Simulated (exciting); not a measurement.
Consider AgI, space group P2_1/m.

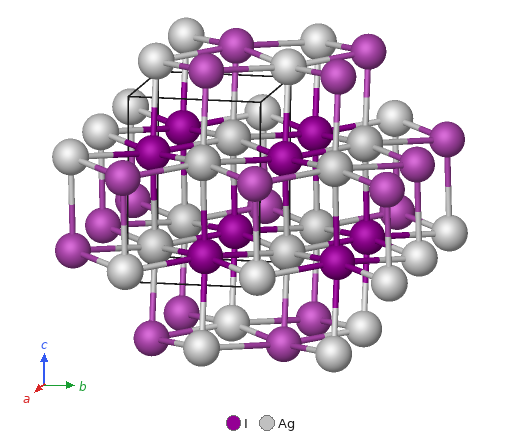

The structure (iodine purple, silver light grey). 2×2×1 cells are drawn. Some periodic images of atoms are drawn too.

```
I Ag
1.0
     4.34977    0.00000    0.00000
     0.00000    4.39637    0.00000
    -0.16733    0.00000    6.09481
I Ag
2 2
Direct
  0.28155 0.25000 0.74135
  0.71845 0.75000 0.25865
  0.81886 0.75000 0.77674
  0.18114 0.25000 0.22326
```

Absorber: atom 3, with 3 I at 2.98 Å, 1 I at 3.18 Å and 2 I at 3.21 Å (distorted octahedral, site symmetry m). Method: exciting, all-electron LAPW+lo, LDA, exchange and screened direct term (singlet BSE), 3×3×2 shifted k points, 39 conduction bands, |G+q| up to 3 bohr⁻¹ (2 in the exchange term), full RPA screening with nempty = 72, Lorentzian half width 1.2 eV.

**Question.** Predict the Ag L₃ near-edge structure at this level.

Bound core exciton? Undecided on this mesh: the first bright state (over 5 % of the brightest) lies at 0.24 eV from the Kohn–Sham onset and at -0.61 eV from the lowest bare transition of its own mesh. Maxima (height): 5.7 eV (0.85), 8.2 eV (0.85) and 14.5 eV (1.00).

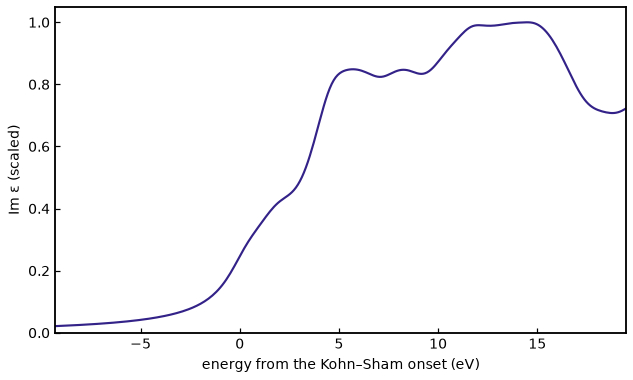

Energy from the Kohn–Sham onset, core level to the lowest empty state found on the meshes used; Im ε in relative units.

Binding energies aren't converged on 18 k points, and fine structure above the first lines is partly noise of the mesh. The kernel cutoff is low for a compact core orbital, so the effect of exchange is a lower bound. The zero comes from the unshifted 4×3×3 ground-state mesh; it is exact only where the band minimum lies on that mesh. The conduction states carry no spin here, so the exchange coupling to the spinor core hole is only partly held. This core level is treated alone, with no coupling to its spin–orbit partner. The Kohn–Sham onset, 3283 eV, is no photon energy (tabulated edge of the element: 3351 eV): the scale needs a rigid shift. No quasiparticle correction widens the gap or stretches the bands. Vibrations and energy-dependent lifetimes are left out. The structure is a Materials Project entry, computed there, and may be a hypothetical form.

Measured cost of this study's runs, whether or not they are used above (exciting, LDA, LAPW, AgI, 4 atoms), all on 4 MPI ranks of Intel Xeon at 2.50GHz (Skylake/Cascade Lake), shared host:

| run | k-mesh | empty bands | runs | wall time |
| --- | --- | --- | --- | --- |
| SCF | 4×3×3 | – | 2 | 78 to 82 s each |
| core-level BSE | 3×3×2 | 39 | 1 | 17 min |

Each time is that of one step. Some steps read the files of earlier runs, which need not all be listed here.

[Banner, clock and machine lines of the logs are left out without a mark of their own.]

[Logs are printed without paths, hosts, clocks, repeated set-up lines and the standing remarks that a program may print on its own settings, such as how far it seeks lower states.]

[Hosts, paths, dates, database ids (printed as entryN), source tags and the programs' standing remarks are cut or masked in the printed files.]
